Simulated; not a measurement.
# Real and imaginary parts of ε for GaN

GaN (space group P6₃mc, No. 186), a = 3.197 Å and c = 5.207 Å. The run used r²SCAN, for independent particles, on a mesh of 12 × 12 × 7 k-points with the bands interpolated in between, with Gaussian lines of 0.17 eV full width.

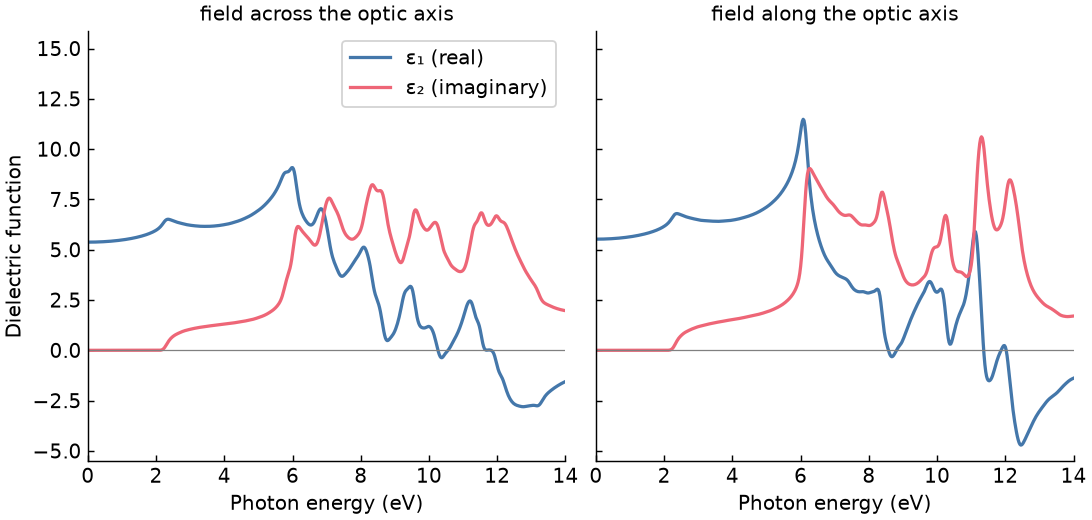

With the ions held still, the dielectric constant at zero frequency is 5.38 with the field across the optic axis; its root, 2.32, is the refractive index between the lattice vibrations and the gap. ε₂ is largest at 8.3 eV, where it reaches 8.23, with further clear peaks at 7.1, 9.6 and 11.5 eV. With the field along the optic axis, ε₁ starts from 5.52 (an index of 2.35). ε₂ is largest at 11.3 eV, where it reaches 10.6, with further clear peaks at 6.3, 8.4 and 12.1 eV. The smallest vertical gap is 2.26 eV.

The attraction between electron and hole is left out; it would move strength to lower energies. Local fields are left out too. r²SCAN as a rule gives too small a gap, so direct absorption probably starts at a higher energy in the real crystal.

Values given without a source come from calculations.

The run (SCF, optical response and bands, r2SCAN, GaN, 4 atoms, k-mesh 8×8×5, cutoff 500 eV, dense mesh 12×12×7) took 57 s on 4 threads of Intel Xeon at 2.50GHz (Skylake/Cascade Lake), shared host.
